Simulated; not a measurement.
# I: 7 runs along one coordinate

System: I (Cmce, 4 atoms in the cell).
Method: Kohn-Sham DFT of a periodic cell, PBE, all-electron LAPW, scalar-relativistic, no spin polarisation.

The 7 runs differ only in the geometry, by an even scaling of the cell at fixed fractional positions. The structure derives from an entry of the Crystallography Open Database.

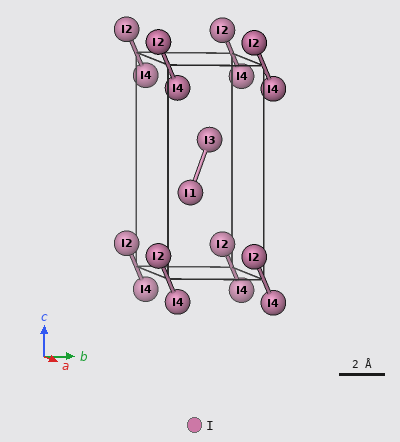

Figure 1. The structure of run 4 (ball-and-stick view of the cell of the calculation, seen slightly off an axis; atoms are numbered from 1 in the order of the input). An atom can appear more than once, as a periodic image.

## Input of run 4
```yaml
crystal:
  lattice:
    - [3.635035, -2.39502, 0.0]
    - [3.635035, 2.39502, 0.0]
    - [0.0, 0.0, 9.79344]
  atoms:
    - { symbol: I, position: [0.6493, 0.3507, 0.3844] }
    - { symbol: I, position: [0.1493, 0.8507, 0.1156] }
    - { symbol: I, position: [0.3507, 0.6493, 0.6156] }
    - { symbol: I, position: [0.8507, 0.1493, 0.8844] }
kpoints:
  mp_grid: { grid: [7, 7, 3] }
scf:
  occupations: { method: fermi_dirac, width: 0.05 }
hamiltonian:
  xc: pbe
  pseudopotentials: { kind: all_electron, lapw: { basis_error: 0.001 } }
output:
  forces: true
  stress: true
  eigenvalues: true
```

Command:
```bash
dft run input.yaml --threads 2 --pin off --max-ram 6144MiB --backend cpu --events-out ev --progress --plain --runs-dir out
```

Run 5 differs from it as follows:
```diff
-    - [3.635035, -2.39502, 0.0]
-    - [3.635035, 2.39502, 0.0]
-    - [0.0, 0.0, 9.79344]
+    - [3.659108781, -2.4108815219, 0.0]
+    - [3.659108781, 2.4108815219, 0.0]
+    - [0.0, 0.0, 9.8582991087]
```

## Results, with one run withheld

```tsv
run	volume per atom (Å³)	free energy per atom, from the lowest run given (meV)	pressure (GPa)	gap on the mesh (eV)
1	40.073	59.88	3.81	1.47
2	40.926	41.65	3.06	1.43
3	41.778	27.22	2.38	1.39
4	42.631	16.19	1.78	1.34
5	43.483	?	?	?
6	44.336	2.88	0.76	1.26
7	45.189	0.00	0.33	1.22
```

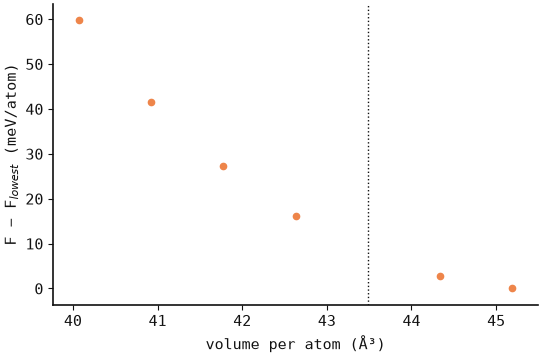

Figure 2. Free energy per atom of the runs given; the dotted line marks run 5.

Fit the runs given and predict run 5.

A cubic polynomial in V^(−2/3) (the Birch–Murnaghan form), fitted to the 6 runs given, misses them by at most 0.01 meV per atom. With x = V^(−2/3) − 0.08221 Å⁻², it reads F = 18.572 + 9268.2 x + 1.1407e+06 x² + 6.7993e+06 x³ (meV per atom). At run 5 it gives 8.18 meV per atom, and the run itself gives 8.18. The slope of the fit gives a pressure −dF/dV of 1.24 GPa there, and the run prints 1.24 GPa. The fit has no minimum inside this range. The gap on the mesh goes, without turning, from 1.47 eV in run 1 to 1.22 eV in run 7; run 5 has 1.30 eV. These are gaps of this functional on this mesh, which can miss the band edges; they aren't the measured gap.

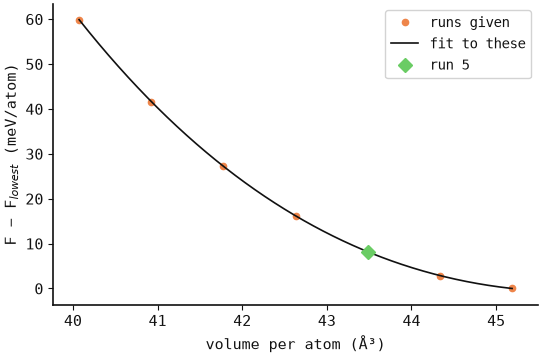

Figure 3. The fit and the withheld run.

## Output, shortened to warnings, some set-up lines, iterations and results (run 5)
```
Basis set: ecut = 269.6042165572566 eV, 1741 PW (Γ), exchange–correlation at level 2
Symmetry: 8 space group operations
k-points: 32 of 147
Initial density: superposition of atomic densities (chi_scale 0.1, normalization cell)
[...]
SCF iter   1: F=—  HF=-774567.612088 eV  |F-HF|=—  |Δ(HF+E_count)|=         —  Δρ=1.61e-2  dr2=4.95e-1  ethr=5.00e-4  ⟨swp⟩=2.8  Hψ=12360  notcnv=0
SCF iter   2: F=—  HF=-774567.421511 eV  |F-HF|=—  |Δ(HF+E_count)|=   1.91e-1  Δρ=8.37e-3  dr2=1.39e-1  ethr=4.95e-4  ⟨swp⟩=2.3  Hψ=5901  notcnv=0
SCF iter   3: F=—  HF=-774567.376342 eV  |F-HF|=—  |Δ(HF+E_count)|=   4.52e-2  Δρ=1.42e-3  dr2=4.62e-3  ethr=4.63e-6  ⟨swp⟩=2.0  Hψ=10016  notcnv=0
SCF iter   4: F=—  HF=-774567.379314 eV  |F-HF|=—  |Δ(HF+E_count)|=         —  Δρ=5.58e-4  dr2=8.99e-4  ethr=4.62e-6  ⟨swp⟩=2.0  Hψ=5568  notcnv=0
SCF iter   5: F=—  HF=-774567.379414 eV  |F-HF|=—  |Δ(HF+E_count)|=   9.94e-5  Δρ=1.10e-4  dr2=3.21e-5  ethr=8.99e-7  ⟨swp⟩=3.0  Hψ=5739  notcnv=0
SCF iter   6: F=—  HF=-774567.379443 eV  |F-HF|=—  |Δ(HF+E_count)|=   2.93e-5  Δρ=4.56e-5  dr2=4.82e-6  ethr=3.21e-8  ⟨swp⟩=3.0  Hψ=5886  notcnv=0
SCF iter   7: F=—  HF=-774567.379451 eV  |F-HF|=—  |Δ(HF+E_count)|=   7.61e-6  Δρ=1.41e-5  dr2=5.40e-7  ethr=4.82e-9  ⟨swp⟩=3.0  Hψ=5951  notcnv=0
SCF iter   8: F=-774567.379451 eV  HF=-774567.379451 eV  |F-HF|=9.76e-8  |Δ(HF+E_count)|=   1.72e-7  Δρ=4.42e-6  dr2=3.86e-8  ethr=5.40e-10  ⟨swp⟩=3.0  Hψ=5906  notcnv=0
SCF 1 converged in 8 iterations: F = -774567.379451 eV  dr2 = 3.86e-8
SCF converged after 8 iterations
Free energy (F): -774567.379451 eV
Harris-Foulkes:  -774567.379451 eV  (|F-HF|=9.76e-8)
Internal energy: -774567.379450 eV  (E = F + TS)
E sigma→0 (E₀):  -774567.379451 eV
Entropy (-TS):   -0.000001 eV (-0.000 meV/atom)
Fermi energy:    6.727755 eV
--- Per-component energies (eV) ---
  E_band       = -5632.329934
  E_kinetic    = 819778.779333
  E_xc         = -19759.560048
  E_electrostatic = -1574586.598735  (all electrons and nuclei)
  E_smearing   = -0.000001  (= −TS)
  E_closure    = 0.000000  (closes the sum)
  E_atoms      = -774561.514089  (free atoms, spherical and without spin; not in F)
  Σ components = -774567.379451   (vs F -774567.379451, Δ=0.00e0)
  Basis errors (estimates in eV, not in F): energy 5.9e-4 per atom: plane waves 5.5e-4 (3.0e-4 summed), levels above the bands 1.6e-67, relativity 1.3e-7, radial functions 4.5e-5, core shells 6.4e-9; eigenvalues (radial functions only) 7.4e-7; not estimated: angular momenta, meshes, grids; target …
--- Forces (eV/Å), atoms counted from 1 ---
  atom   1  I      0.00000000    -0.29696489    -0.61474319
  atom   2  I      0.00000000    -0.29696489     0.61474319
  atom   3  I      0.00000000     0.29696489     0.61474319
  atom   4  I      0.00000000     0.29696489    -0.61474319
  max |Σ_I F_I| component: 0.00e0 eV/Å
--- Stress (GPa, compression-positive) ---
        1.120484       0.000000       0.000000
        0.000000       0.844177       0.000000
        0.000000       0.000000       1.766270
  P = ⅓ Tr σ = 1.2436 GPa (12.436 kbar)
```

Run times: 7 timed runs behind this (PBE single point; inputs of 4 atoms) took 27 to 28 s of wall time each (median 27 s), on 2 threads of Arm Neoverse V2. The hosts were shared, so the times are rough. The program was a development build.
